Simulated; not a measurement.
# CuTe (Pmmn): one cell, many starting occupations, part 4 of 4

DFT+U has many self-consistent solutions. How far apart do the states of CuTe (Pmmn) lie when only the starting occupations change? Cell and atoms stay fixed.

DFT PBE+U (U_eff = 4 eV on Cu d, around-mean-field double counting), plane waves, PAW. Earlier steps stand in the parts before.

### 6 Random orbitals: drawn by pairs, first filling

Input file input.yaml:

```yaml
crystal:
  lattice:
    - [3.09999976, 0.0, 6.85999947]
    - [0.0, 4.01999969, 0.0]
    - [0.0, 0.0, 13.71999894]
  atoms:
    - { symbol: Cu, position: [0.0, 0.5, 0.2245], spin: 1.0 }
    - { symbol: Cu, position: [0.5, 0.0, 0.0255], spin: 1.0 }
    - { symbol: Te, position: [0.0, 0.0, 0.1115] }
    - { symbol: Te, position: [0.5, 0.5, 0.1385] }
    - { symbol: Cu, position: [0.0, 0.5, 0.7245], spin: -1.0 }
    - { symbol: Cu, position: [0.5, 0.0, 0.5255], spin: -1.0 }
    - { symbol: Te, position: [0.0, 0.0, 0.6115] }
    - { symbol: Te, position: [0.5, 0.5, 0.6385] }
basis:
  ecutwfc: 420
  ecutrho_ratio: 4
kpoints:
  mp_grid: { grid: [6, 5, 6] }
hamiltonian:
  xc: pbe
  hubbard:
    sites:
      - { site: 0, l: d, u_eff: 4.0, starting_ns: [{ spin: up, occupation_matrix: s0up }, { spin: down, occupation_matrix: s0down }] }
      - { site: 1, l: d, u_eff: 4.0, starting_ns: [{ spin: up, occupation_matrix: s1up }, { spin: down, occupation_matrix: s1down }] }
      - { site: 4, l: d, u_eff: 4.0, starting_ns: [{ spin: up, occupation_matrix: s4up }, { spin: down, occupation_matrix: s4down }] }
      - { site: 5, l: d, u_eff: 4.0, starting_ns: [{ spin: up, occupation_matrix: s5up }, { spin: down, occupation_matrix: s5down }] }
    double_counting: amf
    occupation_matrices:
      s0up:
        matrix:
          - [0.97, 0.0, 0.0, 0.0, 0.0]
          - [0.0, 0.97, 0.0, 0.0, 0.0]
          - [0.0, 0.0, 0.97, 0.0, 0.0]
          - [0.0, 0.0, 0.0, 0.97, 0.0]
          - [0.0, 0.0, 0.0, 0.0, 0.97]
      s0down:
        matrix:
          - [0.25587, 0.0, 0.41042, 0.0, 0.0]
          - [0.0, 0.97, 0.0, 0.0, 0.0]
          - [0.41042, 0.0, 0.73413, 0.0, 0.0]
          - [0.0, 0.0, 0.0, 0.97, 0.0]
          - [0.0, 0.0, 0.0, 0.0, 0.97]
      s1up:
        matrix:
          - [0.97, 0.0, 0.0, 0.0, 0.0]
          - [0.0, 0.97, 0.0, 0.0, 0.0]
          - [0.0, 0.0, 0.97, 0.0, 0.0]
          - [0.0, 0.0, 0.0, 0.97, 0.0]
          - [0.0, 0.0, 0.0, 0.0, 0.97]
      s1down:
        matrix:
          - [0.25587, 0.0, 0.41042, 0.0, 0.0]
          - [0.0, 0.97, 0.0, 0.0, 0.0]
          - [0.41042, 0.0, 0.73413, 0.0, 0.0]
          - [0.0, 0.0, 0.0, 0.97, 0.0]
          - [0.0, 0.0, 0.0, 0.0, 0.97]
      s4up:
        matrix:
          - [0.25587, 0.0, 0.41042, 0.0, 0.0]
          - [0.0, 0.97, 0.0, 0.0, 0.0]
          - [0.41042, 0.0, 0.73413, 0.0, 0.0]
          - [0.0, 0.0, 0.0, 0.97, 0.0]
          - [0.0, 0.0, 0.0, 0.0, 0.97]
      s4down:
        matrix:
          - [0.97, 0.0, 0.0, 0.0, 0.0]
          - [0.0, 0.97, 0.0, 0.0, 0.0]
          - [0.0, 0.0, 0.97, 0.0, 0.0]
          - [0.0, 0.0, 0.0, 0.97, 0.0]
          - [0.0, 0.0, 0.0, 0.0, 0.97]
      s5up:
        matrix:
          - [0.25587, 0.0, 0.41042, 0.0, 0.0]
          - [0.0, 0.97, 0.0, 0.0, 0.0]
          - [0.41042, 0.0, 0.73413, 0.0, 0.0]
          - [0.0, 0.0, 0.0, 0.97, 0.0]
          - [0.0, 0.0, 0.0, 0.0, 0.97]
      s5down:
        matrix:
          - [0.97, 0.0, 0.0, 0.0, 0.0]
          - [0.0, 0.97, 0.0, 0.0, 0.0]
          - [0.0, 0.0, 0.97, 0.0, 0.0]
          - [0.0, 0.0, 0.0, 0.97, 0.0]
          - [0.0, 0.0, 0.0, 0.0, 0.97]
    ns_hold: { iters: 5 }
scf:
  occupations: { method: gaussian, width: 0.05 }
  lower_state_search: "off"
  max_iter: 150
output:
  forces: true
  stress: true
  eigenvalues: true
  populations: true
  hubbard:
    sites:
      - { site: 0, l: d }
      - { site: 1, l: d }
      - { site: 4, l: d }
      - { site: 5, l: d }
magnetization:
  spin_polarized: true
```

The typed matrices put 0.97 on the chosen orbitals and 0.02 on the others, and are held for 5 cycles.

Command:

```sh
dft run input.yaml --threads 4 --pin off --max-ram 6144MiB --backend cpu --events-out ev --progress --plain --runs-dir out
```

What it wrote, shortened:

```text
Warning: crystal.symmetry: narrowed to the stabiliser of the occupation matrices — unitary ops 4 → 2, anti-unitary 4 → 2; lowered by the specified shells (site 0, l: d), (site 1, l: d), (site 4, l: d), (site 5, l: d); largest admitted image defect 4.4e-16, smallest excluded 8.2e-1 — at a [...]
Warning: RAYON_NUM_THREADS=4 ignored (pool sized by the plan → 4); use --threads N
Cu: projections on atomic orbitals take those of the free atom [Ne] 3s2 3p6 3d10 4s1, of charge +0.00 (hamiltonian.pseudopotentials.projection_atoms); the dataset's partial waves leave at most 2.0e-6 of an orbital's norm unspanned inside its sphere
Te: projections on atomic orbitals take those of the free atom [Kr] 4d10 5s2 5p4, of charge +0.00 (hamiltonian.pseudopotentials.projection_atoms); the dataset's partial waves leave at most 7.8e-6 of an orbital's norm unspanned inside its sphere
[...]
WARN: the starting moments were not kept: the SCF closed with an absolute magnetisation of 1.4e-5 μB, where they sum to 4 μB in size (4 sites). That is at most 0.1 of that sum. Measured as dr2_m measures the in/out step, that magnetisation stands 2.0e-11 eV from none, at or under the [...]
WARN: hamiltonian.hubbard: on 4 of 8 specified blocks the occupation matrix of this SCF's result fails the test of the specified filling. At site 0 ↓ (sites count from 0 in the list of atoms of the cell that this SCF solves) the least filled combination of the orbitals specified full has [...]
  specified occupation → Cu4 d_3D up: matrix, ‖Δ‖_F = 0.9578, Tr Δ = -0.9915, displaced = 0.5031, d_λ = 0.9361; orbital distance = 1.2261
  specified occupation → Cu4 d_3D dn: matrix, ‖Δ‖_F = 0.0326, Tr Δ = -0.0415, displaced = 0.0351, d_λ = 0.0326; orbital distance = 0.0000
  Cu5 d_3D: site group C2v (mm2)
  Cu5 d_3D up     Tr n = 4.8915  λ = 0.956 0.979 0.981 0.984 0.991  [yz 1.00 B2(1.00) | xy 1.00 A2(1.00) | xz 1.00 B1(1.00) | z2 1.00 A1(1.00) | x2-y2 1.00 A1(1.00)]
  Cu5 d_3D dn     Tr n = 4.8915  λ = 0.956 0.979 0.981 0.984 0.991  [yz 1.00 B2(1.00) | xy 1.00 A2(1.00) | xz 1.00 B1(1.00) | z2 1.00 A1(1.00) | x2-y2 1.00 A1(1.00)]
  specified occupation → Cu5 d_3D up: matrix, ‖Δ‖_F = 0.9578, Tr Δ = -0.9915, displaced = 0.5031, d_λ = 0.9361; orbital distance = 1.2261
  specified occupation → Cu5 d_3D dn: matrix, ‖Δ‖_F = 0.0326, Tr Δ = -0.0415, displaced = 0.0351, d_λ = 0.0326; orbital distance = 0.0000
  Tr n, λ and their labels are of the run-group-symmetrised matrices; stabiliser: 32 of 32 elements of G0×{1,Θ} (closed), max defect 4.8e-7 at τ = 5.1e-5
```

Wall time 46 s (4 threads of Arm Neoverse V2, shared host); peak memory 2.3 GiB.

It ends with no gap, pressure 5.6 GPa, no moment over 0.05 μB in any sphere, largest force component 0.53 eV/Å, 2 symmetry operations imposed. The program reports that the typed filling wasn't kept.

How the shells are filled (orbitals counted by the eigenvalues of the occupation matrices):

```csv
shell,channel,electrons,over 0.8,0.2 to 0.8,under 0.2
Cu 3d (atom 1),up,4.89,5,0,0
Cu 3d (atom 1),down,4.89,5,0,0
```

### 7 From atoms, default search

Input file input.yaml:

```yaml
crystal:
  lattice:
    - [3.09999976, 0.0, 6.85999947]
    - [0.0, 4.01999969, 0.0]
    - [0.0, 0.0, 13.71999894]
  atoms:
    - { symbol: Cu, position: [0.0, 0.5, 0.2245], spin: 1.0 }
    - { symbol: Cu, position: [0.5, 0.0, 0.0255], spin: 1.0 }
    - { symbol: Te, position: [0.0, 0.0, 0.1115] }
    - { symbol: Te, position: [0.5, 0.5, 0.1385] }
    - { symbol: Cu, position: [0.0, 0.5, 0.7245], spin: -1.0 }
    - { symbol: Cu, position: [0.5, 0.0, 0.5255], spin: -1.0 }
    - { symbol: Te, position: [0.0, 0.0, 0.6115] }
    - { symbol: Te, position: [0.5, 0.5, 0.6385] }
basis:
  ecutwfc: 420
  ecutrho_ratio: 4
kpoints:
  mp_grid: { grid: [6, 5, 6] }
hamiltonian:
  xc: pbe
  hubbard:
    sites:
      - { site: 0, l: d, u_eff: 4.0 }
      - { site: 1, l: d, u_eff: 4.0 }
      - { site: 4, l: d, u_eff: 4.0 }
      - { site: 5, l: d, u_eff: 4.0 }
    double_counting: amf
scf:
  occupations: { method: gaussian, width: 0.05 }
output:
  forces: true
  stress: true
  eigenvalues: true
  populations: true
  hubbard:
    sites:
      - { site: 0, l: d }
      - { site: 1, l: d }
      - { site: 4, l: d }
      - { site: 5, l: d }
  write_density: true
  write_potential: true
  elf: true
  volumetric_format: npy
magnetization:
  spin_polarized: true
```

Command:

```sh
dft run input.yaml --threads 4 --pin off --max-ram 6144MiB --backend cpu --events-out ev --progress --plain --runs-dir out
```

What it wrote, shortened:

```text
Warning: RAYON_NUM_THREADS=4 ignored (pool sized by the plan → 4); use --threads N
Cu: projections on atomic orbitals take those of the free atom [Ne] 3s2 3p6 3d10 4s1, of charge +0.00 (hamiltonian.pseudopotentials.projection_atoms); the dataset's partial waves leave at most 2.0e-6 of an orbital's norm unspanned inside its sphere
Te: projections on atomic orbitals take those of the free atom [Kr] 4d10 5s2 5p4, of charge +0.00 (hamiltonian.pseudopotentials.projection_atoms); the dataset's partial waves leave at most 7.8e-6 of an orbital's norm unspanned inside its sphere
[...]
[... 1 set-up line as earlier in the session ...]
[...]
WARN: the starting moments were not kept: the SCF closed with an absolute magnetisation of 5.4e-6 μB, where they sum to 4 μB in size (4 sites). That is at most 0.1 of that sum. Measured as dr2_m measures the in/out step, that magnetisation stands 4.4e-12 eV from none, at or under the [...]
  Cu4 d_3D dn     Tr n = 4.8915  λ = 0.956 0.979 0.981 0.984 0.991  [yz 1.00 B2(1.00) | xy 1.00 A2(1.00) | xz 1.00 B1(1.00) | z2 1.00 A1(1.00) | x2-y2 1.00 A1(1.00)]
  Cu5 d_3D: site group C2v (mm2)
  Cu5 d_3D up     Tr n = 4.8915  λ = 0.956 0.979 0.981 0.984 0.991  [yz 1.00 B2(1.00) | xy 1.00 A2(1.00) | xz 1.00 B1(1.00) | z2 1.00 A1(1.00) | x2-y2 1.00 A1(1.00)]
  Cu5 d_3D dn     Tr n = 4.8915  λ = 0.956 0.979 0.981 0.984 0.991  [yz 1.00 B2(1.00) | xy 1.00 A2(1.00) | xz 1.00 B1(1.00) | z2 1.00 A1(1.00) | x2-y2 1.00 A1(1.00)]
  Tr n, λ and their labels are of the run-group-symmetrised matrices; stabiliser: 32 of 32 elements of G0×{1,Θ} (closed), max defect 2.1e-7 at τ = 4.4e-5
```

Run time: 33 s. Hardware: 4 threads of Arm Neoverse V2, shared host; peak memory 1.7 GiB.

Result: no gap, pressure 5.6 GPa, no moment over 0.05 μB in any sphere, largest force component 0.53 eV/Å, 4 symmetry operations imposed.

How the shells are filled (orbitals counted by the eigenvalues of the occupation matrices):

```csv
shell,channel,electrons,over 0.8,0.2 to 0.8,under 0.2
Cu 3d (atom 1),up,4.89,5,0,0
Cu 3d (atom 1),down,4.89,5,0,0
```

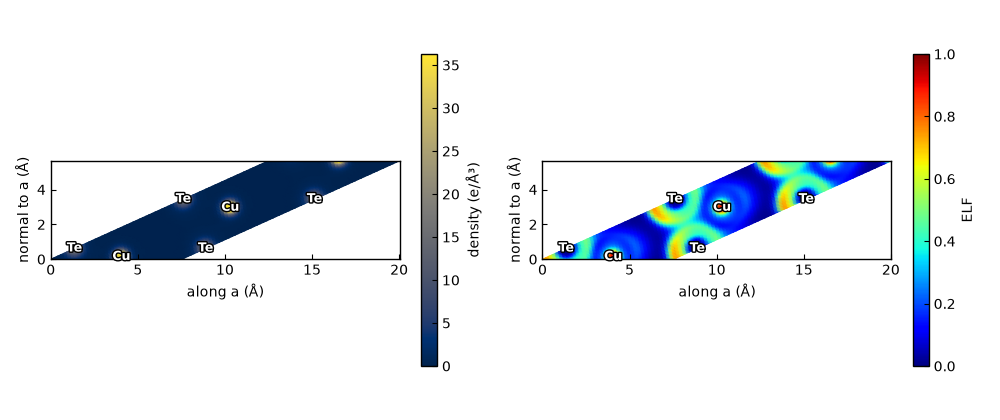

Density (left) and ELF (right) in a lattice plane of the grid's cell (edges 7.53 and 13.72 Å, at 0.000 of the third edge), which holds Cu and Te. Only atoms in the plane are labelled; the density scale stops at 36.29 e/Å³. Both are smooth fields of the valence electrons: close to the nuclei they are not physical.

Maxima of ELF outside the ion cores: 0.76 beside Te, off the lines to its neighbours, 1.3 Å from Te.

### 8 The states in order of energy

This closing draws on all 4 parts.

Energies count from the lowest free state and have the smearing extrapolated to zero.

| start | energy (meV/atom) | gap (eV) | pressure (GPa) | largest moment (μB) | SCF cycles | time |
| --- | --- | --- | --- | --- | --- | --- |
| random orbitals: drawn by pairs, first filling | 0.0 | metal | 5.6 | 0.00 | 18 | 46 s |
| natural orbitals of the symmetric run, filled by rank | 0.0 | metal | 5.6 | 0.00 | 24 | 42 s |
| from atoms, default search | 0.0 | metal | 5.6 | 0.00 | 16 | 33 s |
| from atoms, symmetry kept, no search | 0.0 | metal | 5.6 | 0.00 | 16 | 29 s |
| random orbitals: fully mixed, first filling | 0.0 | metal | 5.6 | 0.00 | 33 | 85 s |
| random orbitals: single harmonics, first filling | 0.0 | metal | 5.6 | 0.00 | 34 | 61 s |

The 6 free runs end within about 1 meV/atom of each other. The run with the program's default settings reaches the lowest one found. Around-mean-field double counting penalises high spin, so low-spin or metallic winners can come from that choice. The lowest state found need not be the ground state, and the geometry wasn't relaxed for any of them.
